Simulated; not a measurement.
## ScC (Fm-3m): heat capacity C_V against temperature, fitted and tested on a withheld row

System: ScC (Fm-3m), 1 Sc and 1 C in the cell. Cell as run: a = 3.276, b = 3.276, c = 3.276 Å, angles 60.0, 60.0, 60.0°, 2 atoms. From the study “ScC (Fm-3m): phonons and vibrational spectra”.

Method: DFT PBEsol, scalar-relativistic, plane waves, PAW; PAW set soft_1. Settings shared by all rows: cutoff 420 eV, 16×16×16 k-mesh, 4×4×4 q-mesh, Methfessel-Paxton occupations, smearing width 0.2 eV, PAW set soft 1. The phonon runs are without spin polarisation, although the cell has an odd electron count. These are harmonic frequencies at zero temperature: anharmonic shifts, linewidths and thermal expansion are left out.

Harmonic thermodynamic functions per atom, from the density of states. Interpolated from a 4×4×4 q mesh.

The table, with one value held back:

| temperature (K) | heat capacity C_V (J/mol-atom/K) |
| --- | --- |
| 0 | 0.00 |
| 50 | 1.06 |
| 100 | 6.36 |
| 200 | 15.93 |
| 300 | 20.16 |
| 400 | 22.06 |
| 500 | 23.03 |
| 600 | 23.59 |
| 700 | ? |
| 800 | 24.17 |
| 900 | 24.33 |
| 1000 | 24.44 |

Fit the rows given and predict the heat capacity C_V at temperature = 700 K.

**Law.** At high temperature the harmonic heat capacity approaches 3R as C_V = 3R (1 − Θ²/20T² + b/T⁴), a parabola in 1/T², with Θ the second-moment Debye temperature. Only rows above 0.85 × 3R are used. In symbols, C_V = c0 + c1 w + c2 w², w = 10⁴/T², with heat capacity C_V in J/mol-atom/K.

**Fit.** Least squares on 6 rows gives c0 = 24.9436, c1 = -50.7922 and c2 = 74.3879.

```csv
temperature (K),w,computed,fit,computed − fit
400,0.0625,22.06,22.060,0.000
500,0.04,23.03,23.031,-0.001
600,0.027778,23.59,23.590,0.000
800,0.015625,24.17,24.168,0.002
900,0.012346,24.33,24.328,0.002
1000,0.01,24.44,24.443,-0.003
```

The intercept, 24.94, stands against 3R = 24.94 J/(mol K). From the linear term, Θ = √(−20 × 10⁴ c1 / c0) = 638 K.

**Prediction.** At temperature = 700 K, w = 0.020408, so the law predicts 23.938 J/mol-atom/K. The computed value is 23.94 J/mol-atom/K, within one unit of its last digit of the prediction. The row lies between fitted rows, so this is an interpolation. The miss is of the size of the rounding of the printed values.

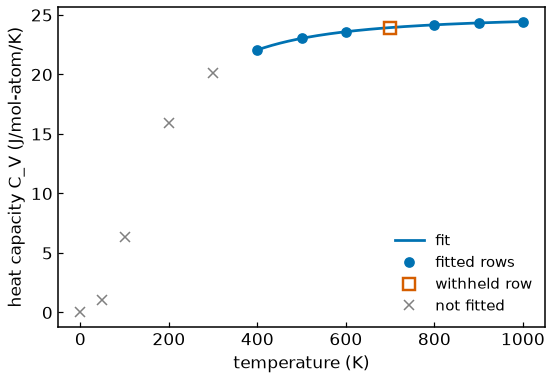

The rows, the fitted law and the withheld row.

The run (DFPT phonons, PBEsol, ScC, 2 atoms, k-mesh 16×16×16, cutoff 420 eV, q-mesh 4×4×4) took 4.2 min on 4 threads of Arm Neoverse V1, shared host.

[Logs are printed without paths, hosts, clocks, repeated set-up lines and the standing remarks that a program may print on its own settings, such as how far it seeks lower states.]

[Hosts, paths, dates, database ids (printed as entryN), source tags and the programs' standing remarks are cut or masked in the printed files.]
